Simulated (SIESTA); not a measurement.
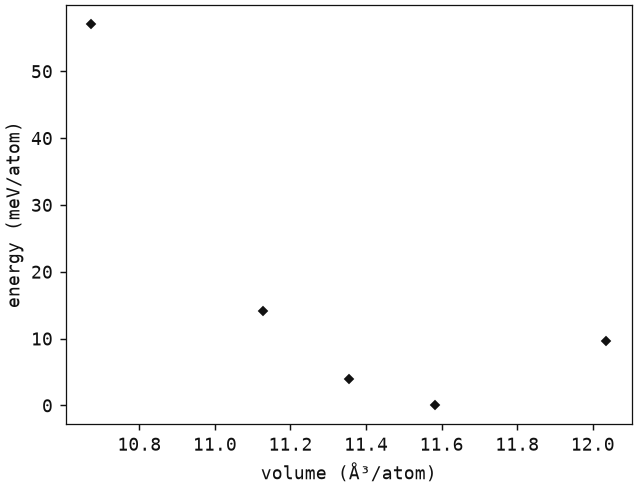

Plotted: energy against volume for TiO₂, space group I4_1/amd (No. 141).

Structure:
```cif
data_structure
_symmetry_space_group_name_H-M 'P 1'
_symmetry_Int_Tables_number 1
_cell_length_a 5.4582
_cell_length_b 5.4582
_cell_length_c 5.4582
_cell_angle_alpha 139.435
_cell_angle_beta 139.435
_cell_angle_gamma 58.713
_cell_volume 68.13
loop_
_atom_site_label
_atom_site_type_symbol
_atom_site_fract_x
_atom_site_fract_y
_atom_site_fract_z
_atom_site_occupancy
Ti1 Ti 0.75000 0.25000 0.50000 1
Ti2 Ti 0.00000 0.00000 0.00000 1
O1 O 0.79190 0.79190 0.00000 1
O2 O 0.54190 0.04190 0.50000 1
O3 O 0.95810 0.45810 0.50000 1
O4 O 0.20810 0.20810 0.00000 1
```

How it was computed, with SIESTA 5.4.2: DFT in numerical atomic orbitals with pseudopotentials, no spin polarisation; energies at scaled volumes of the given cell, shape and fractions fixed, counted from the fit's minimum, third-order Birch-Murnaghan fit. Level: PBE with D3(BJ).

| setting | value |
| --- | --- |
| k mesh | 7×7×7 |
| occupations | Fermi–Dirac |
| smearing width | 0.05 eV |
| potentials | PseudoDojo 0.4 standard, converted to PSML |
| program settings | basis DZP, mesh cutoff 800 Ry |

The points at volume 10.90 Å³/atom and 11.81 Å³/atom are left out of the plot. What values does the calculation give there?

```tsv
volume (Å³/atom)	energy (meV/atom)
10.90	31.60
11.81	2.16
```

Note: shape and atomic fractions are frozen while scaling, which makes layered, chain and framework solids too stiff.

The PBE+D3(BJ) equation of state behind this (6 atoms in its input) took 15 min of wall time on one thread of Arm Neoverse V1. The host was shared, so the time is rough.
